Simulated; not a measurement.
Ca₂SnN: single-point calculation

System: Ca₂SnN (P4/mmm, 8 atoms in the cell).
Method: DFT PBE, scalar-relativistic, plane waves, PAW, no spin polarisation.

The structure was made by a generator, so it may or may not be a known phase. Figures and captions count atoms from 1; the log counts them from 0 in places.

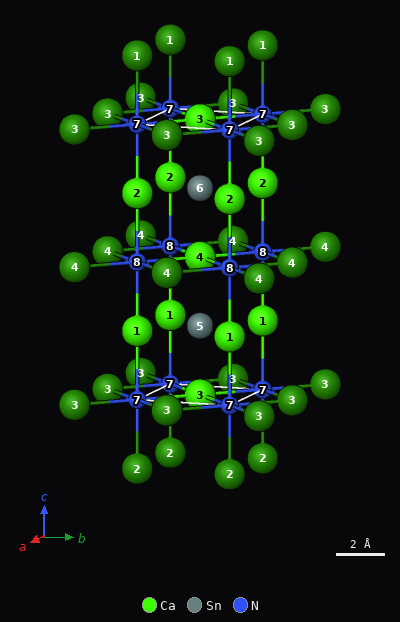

*The structure as given in the input (ball-and-stick view of the cell of the calculation, seen slightly off an axis; neighbours outside the cell are drawn fainter; atoms are numbered from 1 in the order of the input). An atom can appear more than once, as a periodic image.*

Input
```yaml
crystal:
  lattice:
    - [4.1568974039, 0.0, 0.0]
    - [0.0, 4.1568974039, 0.0]
    - [0.0, 0.0, 11.8401699394]
  atoms:
    - { symbol: Ca, position: [0.0, 0.0, 0.25] }
    - { symbol: Ca, position: [0.0, 0.0, 0.75] }
    - { symbol: Ca, position: [0.5, 0.5, 0.0] }
    - { symbol: Ca, position: [0.5, 0.5, 0.5] }
    - { symbol: Sn, position: [0.5, 0.5, 0.25] }
    - { symbol: Sn, position: [0.5, 0.5, 0.75] }
    - { symbol: "N", position: [0.0, 0.0, 0.0] }
    - { symbol: "N", position: [0.0, 0.0, 0.5] }
basis:
  ecutwfc: 420
kpoints:
  mp_grid: { grid: [6, 6, 2] }
hamiltonian:
  xc: pbe
scf:
  occupations: { method: gaussian, width: 0.2 }
  lower_state_search: "off"
output:
  forces: true
  stress: true
  eigenvalues: true
```

Launched with:
```bash
dft run input.yaml --threads 1 --pin off --max-ram 2560MiB --backend cpu --events-out ev --progress --plain --runs-dir out
```

Output
```
Engine: dft, x86_64-unknown-linux-gnu
Pseudopotentials: kind: paw
Pseudopotential: Ca, paw, valence charge 10, recommended cutoff 420 eV (normal), Ca.paw
Pseudopotential: Sn, paw, valence charge 14, recommended cutoff 420 eV (normal), Sn.paw
Pseudopotential: N, paw, valence charge 5, recommended cutoff 420 eV (normal), N.paw
Functional definition: PBE
  parameter kappa = 0.804
  parameter beta = 0.06672455060314922
  exchange = pbe_x(kappa = kappa, mu = beta*pi^2/3)
  correlation = pbe_c(beta = beta)
Crystal: 8 atoms, lattice volume = 204.596 Å³
Basis set: ecut = 420 eV, 3951 PW (Γ), exchange–correlation on 60×60×160 points (8 copies of the dense FFT grid, shifted against one another)
Bands: 47, of which v1, the nominal top of the filled ones, is band 39 counted from 1 (38 counted from 0)
Symmetry: 32 space group operations
Space group: P4/mmm (ITA 123), of the structure as read, at distance tolerance 5.9e-5 Å
k-points: 20 of 72
Non-local potential: Ca, projectors of the file, l = 0: 3, l = 1: 2, l = 2: 2
Non-local potential: Sn, projectors of the file, l = 0: 2, l = 1: 2, l = 2: 2, l = 3: 2
Non-local potential: N, projectors of the file, l = 0: 2, l = 1: 2, l = 2: 1
PAW form: soft (Blöchl's): semilocal exchange-correlation on the pseudo side does not see the compensation charge
PAW one-centre angular grid: Ca, 110 points (default); XC on 64 Gauss nodes
PAW one-centre angular grid: Sn, 590 points (default); XC on 64 Gauss nodes
PAW one-centre angular grid: N, 110 points (default); XC on 64 Gauss nodes
Initial density: superposition of atomic densities (neutral atoms: chi_scale 0, normalization atom), corrected by the library's trained network
Initial wavefunctions: pseudopotential atomic-orbital guess
Functional: x = pbe(κ = 0.804, μ = 0.2195149727645171), c = pbe(β = 0.06672455060314922)
SCF iter   1: F=—  HF=-20081.250532 eV  |F-HF|=—  |Δ(HF+E_count)|=         —  Δρ=2.22e-3  dr2=1.64e-2  ethr=1.77e-3  ⟨swp⟩=12.8  Hψ=4759  notcnv=0
preconditioner: auto → Kerker (q_TF=auto, 2.323 Å⁻¹)  [metal: Δε(μ)=0.019 eV  Ē_g=16.837 eV  σ=0.200 eV  W_gap=0.05  n_scr=48 (ndim 8)  ℏωp=21.7 eV  f_vac=0.000  D(μ)=12.74/eV (n_scr^D=112)]
SCF iter   2: F=—  HF=-20081.251876 eV  |F-HF|=—  |Δ(HF+E_count)|=   1.34e-3  Δρ=1.19e-3  dr2=5.68e-3  ethr=2.11e-5  ⟨swp⟩=1.9  Hψ=1187  notcnv=0  defer=2
SCF iter   3: F=—  HF=-20081.251577 eV  |F-HF|=—  |Δ(HF+E_count)|=   2.99e-4  Δρ=4.56e-4  dr2=8.85e-4  ethr=7.28e-6  ⟨swp⟩=2.0  Hψ=1137  notcnv=0  defer=2
SCF iter   4: F=—  HF=-20081.251555 eV  |F-HF|=—  |Δ(HF+E_count)|=   2.14e-5  Δρ=1.10e-4  dr2=3.59e-5  ethr=1.14e-6  ⟨swp⟩=1.0  Hψ=913  notcnv=0  defer=2
SCF iter   5: F=—  HF=-20081.251499 eV  |F-HF|=—  |Δ(HF+E_count)|=   5.66e-5  Δρ=2.88e-5  dr2=2.71e-6  ethr=4.60e-8  ⟨swp⟩=2.0  Hψ=1109  notcnv=0  defer=2
SCF iter   6: F=—  HF=-20081.251500 eV  |F-HF|=—  |Δ(HF+E_count)|=   1.00e-6  Δρ=9.13e-6  dr2=3.91e-7  ethr=3.47e-9  ⟨swp⟩=2.8  Hψ=1694  notcnv=0  defer=2
SCF iter   7: F=-20081.251500 eV  HF=-20081.251500 eV  |F-HF|=1.14e-8  |Δ(HF+E_count)|=   7.45e-9  Δρ=3.08e-6  dr2=2.24e-8  ethr=1.28e-10  ⟨swp⟩=14.1  Hψ=4394  notcnv=0
SCF 1 converged in 7 iterations: F = -20081.251500 eV  dr2 = 2.24e-8
  greatest PAW one-centre occupation: 0.995 electrons in one spin orbital (limit 2), on the Ca atom at site 1 (counted from 0), in its partial waves of l = 0
SCF converged after 7 iterations
Free energy (F): -20081.251500 eV
Harris-Foulkes:  -20081.251500 eV  (|F-HF|=1.14e-8)
Internal energy: -20080.998511 eV  (E = F + TS)
E sigma→0 (E₀):  -20081.125005 eV
Entropy (-TS):   -0.252988 eV (-31.624 meV/atom)
Fermi energy:    6.419504 eV
--- Per-component energies (eV) ---
  E_band       = -837.799829
  E_kinetic    = 1731.623300
  E_local      = -5596.382895  (includes V_loc(G=0)·N_el)
  E_nonlocal   = 281.834723
  E_hartree    = 2385.265541
  E_xc         = -1430.582214
  E_vxc        = -1024.361031  (∫ρ·V_xc dr)
  E_paw        = -11955.880453  (= ΣΔE_a)
  E_vpaw       = -1001.049864  (= ΣTr[D̂ρ^β])
  E_aug_tail   = 0.000141  (compensation charges beyond the density's cutoff)
  E_ewald      = -5496.876654
  E_smearing   = -0.252988  (= −TS)
  E_closure    = -0.000000  (closes the sum)
  Σ components = -20081.251500   (vs F -20081.251500, Δ=0.00e0)
--- Forces (eV/Å), atoms counted from 1 ---
  atom   1  Ca     0.00000000     0.00000000     0.00000000
  atom   2  Ca     0.00000000     0.00000000     0.00000000
  atom   3  Ca     0.00000000    -0.00000000     0.00000000
  atom   4  Ca     0.00000000    -0.00000000     0.00000000
  atom   5  Sn     0.00000000     0.00000000     0.00000000
  atom   6  Sn     0.00000000     0.00000000     0.00000000
  atom   7  N      0.00000000    -0.00000000    -0.00000000
  atom   8  N      0.00000000    -0.00000000    -0.00000000
  max |Σ_I F_I| component: 1.65e-28 eV/Å
--- Stress (GPa, compression-positive) ---
        0.220135      -0.000000      -0.000000
        0.000000       0.220135       0.000000
       -0.000000       0.000000      -0.022988
  P = ⅓ Tr σ = 0.1391 GPa (1.391 kbar)
--- Band table (eV; the first three rows and the last of 20) ---
  k-point 0: bands = ["-33.8842", "-33.8837", "-33.8043", "-33.8041", "-15.1724", "-15.0445", "-14.9211", "-14.9211", "-14.9189", "-14.9189", "-14.8129", "-14.8129", "-14.8000", "-14.8000", "-14.7361", "-14.7280", "-14.4871", "-14.4871", "-14.4822", "-14.4406", "-14.4406", "-14.4215", "-14.4215", "-14.4097", "-14.4097", "-14.3409", "-4.8380", "-4.7843", "-1.2173", "-1.0905", "4.7920", "4.8531", "5.6896", "6.4121", "6.4121", "6.4352", "6.4352", "7.4973", "7.8056", "7.8056", "7.9575", "8.1842", "8.3633", "8.3633", "9.3942", "9.6965", "9.9168"]
  k-point 1: bands = ["-33.8840", "-33.8840", "-33.8042", "-33.8042", "-15.1144", "-15.1144", "-14.9200", "-14.9200", "-14.9200", "-14.9200", "-14.8065", "-14.8065", "-14.8065", "-14.8065", "-14.7331", "-14.7331", "-14.4871", "-14.4871", "-14.4406", "-14.4406", "-14.4155", "-14.4155", "-14.4155", "-14.4155", "-14.4045", "-14.4045", "-4.8113", "-4.8113", "-1.1553", "-1.1553", "4.7868", "4.7868", "6.4221", "6.4221", "6.4221", "6.4221", "6.4396", "6.4396", "8.0398", "8.0398", "8.0398", "8.0398", "8.0587", "8.0587", "9.9638", "9.9638", "10.0244"]
  k-point 2: bands = ["-33.8837", "-33.8833", "-33.8035", "-33.8034", "-15.1738", "-15.0423", "-14.9936", "-14.9928", "-14.9691", "-14.9603", "-14.8310", "-14.8119", "-14.8117", "-14.8002", "-14.7361", "-14.7341", "-14.4568", "-14.4315", "-14.4267", "-14.4213", "-14.4142", "-14.4095", "-14.4056", "-14.4055", "-14.4039", "-14.3156", "-4.7982", "-4.7483", "-1.0284", "-0.8802", "4.6655", "4.9701", "5.4803", "5.8499", "6.3183", "6.3297", "6.3404", "6.5655", "6.7190", "7.2374", "7.3905", "7.7456", "8.9829", "9.1855", "9.8221", "9.8965", "9.9034"]
  k-point 19: bands = ["-33.8801", "-33.8801", "-33.7993", "-33.7993", "-15.1054", "-15.1054", "-14.9716", "-14.9716", "-14.9716", "-14.9716", "-14.8390", "-14.8390", "-14.8390", "-14.8390", "-14.7250", "-14.7250", "-14.4868", "-14.4868", "-14.4206", "-14.4206", "-14.4206", "-14.4206", "-14.4076", "-14.4076", "-14.3961", "-14.3961", "-4.6671", "-4.6671", "-0.0156", "-0.0156", "4.9549", "4.9549", "4.9549", "4.9549", "6.0032", "6.0032", "6.0471", "6.0471", "6.0471", "6.0471", "6.5147", "6.5147", "8.9745", "8.9745", "8.9745", "8.9745", "10.8326"]
```

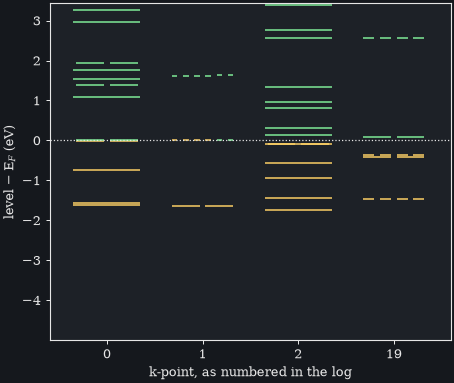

*Kohn–Sham levels near the Fermi level (dotted) at the few k-points that the log prints; levels within 0.02 eV of each other stand side by side.*

The system is metallic on the full mesh.

Summary

```csv
quantity,value
outcome,converged
space group (tolerance 0.01 Å),P4/mmm (123)
electrons treated,78
free energy,−20081.2515 eV
Fermi energy,6.420 eV
gap on the k-point mesh,none (metallic)
pressure,0.14 GPa
largest force (length of the vector),under 0.001 eV/Å
hardware,"1 thread of AMD EPYC (Zen 3), 24 GiB of memory available, shared host"
wall time,8.3 s
peak memory,0.55 GiB
```
